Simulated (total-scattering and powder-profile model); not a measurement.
# Reading crystallite size from peak widths: CsCdBr₃

CsCdBr₃, hexagonal, space group P6₃mc (No. 186), a = 7.728 Å and c = 6.742 Å. The lines were simulated for Cu Kα₁ and Kα₂ radiation with everything equal but the crystallites: large ones, ones of 8 nm and 5 nm, and ones with a microstrain of 0.2 %. The left panel shows the shape that the simulation gives one line, without its neighbours; the right one shows the widths of all lines. All widths are those of the Kα₁ line alone; the Kα₂ line beside it widens the peak that is measured.

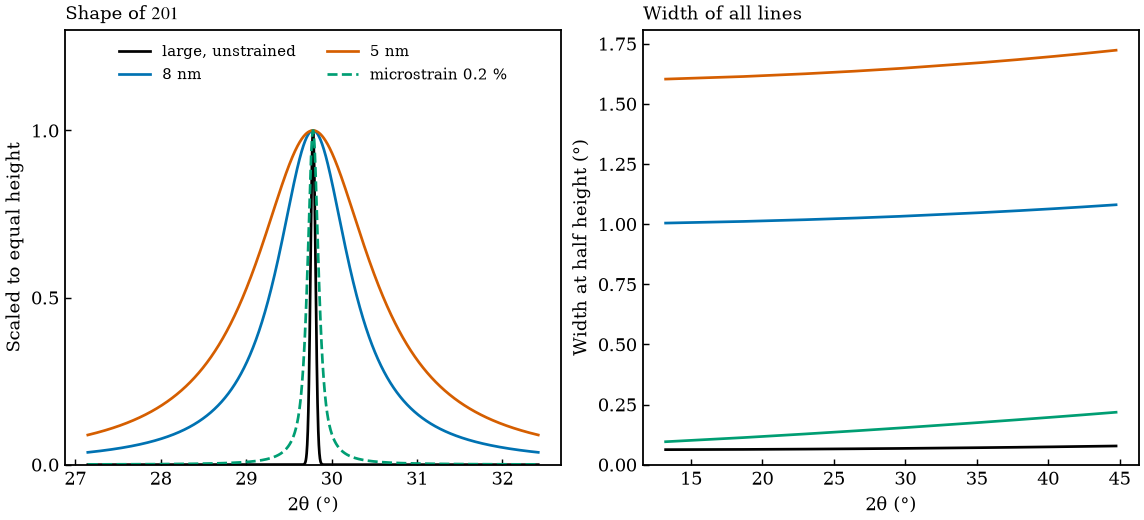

(201) at 29.8° is 0.068° wide for large, unstrained crystallites, which is the instrument's share, and 1.648° for crystallites of 5 nm. Scherrer's formula D = 0.9λ/(β cos θ), with the difference of 1.580° as β, gives 5.2 nm, close to the 5 nm put in. Microstrain, a spread of the lattice constants, broadens lines by 4ε tan θ and so acts most at high angles (0.095° to 0.218° wide over this range at 0.2 %), while the size broadens them by 1/cos θ, nearly evenly at low angles. That difference tells the two apart.
